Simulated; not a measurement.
# Which axis? Three views of AlGaP₂

AlGaP₂ (space group P4̄m2, No. 115), with a = 3.860 Å and c = 5.451 Å. This is the relaxed structure, by PBEsol.

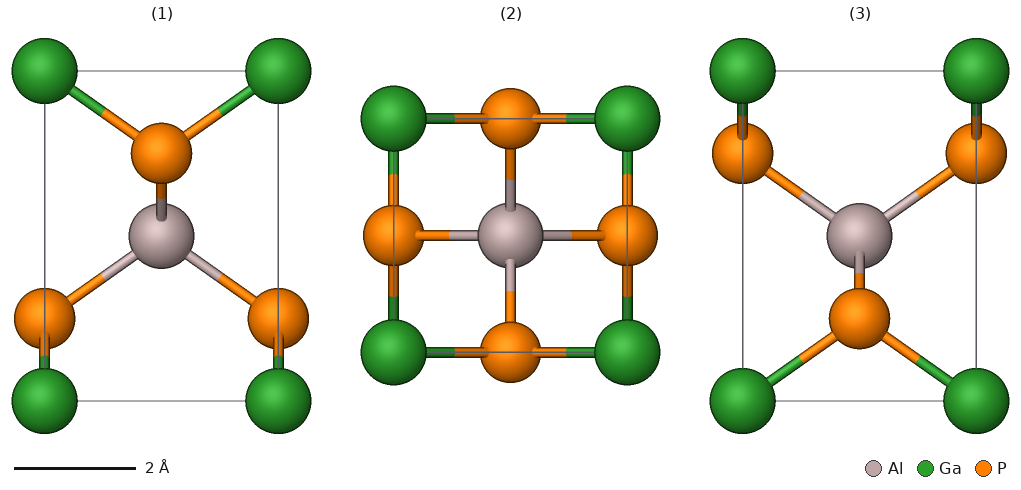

## Exercises

1. Which panel looks down c?

## Answers

1. Panel (2). Down c the outline of a tetragonal cell is a square, 3.86 Å on a side. The other two show rectangles of 3.86 by 5.45 Å.

Atoms that lie behind one another merge in such a view: the 13 balls drawn show at 8 places down a, 8 places down b and 9 places down c.

Whether AlGaP₂ takes this structure at room conditions isn't tested here.

Run time: 14 s on 1 thread of Arm Neoverse V2, shared host (cell relaxation, PBEsol, AlGaP2, 4 atoms, k-mesh 7×7×5, cutoff 420 eV).
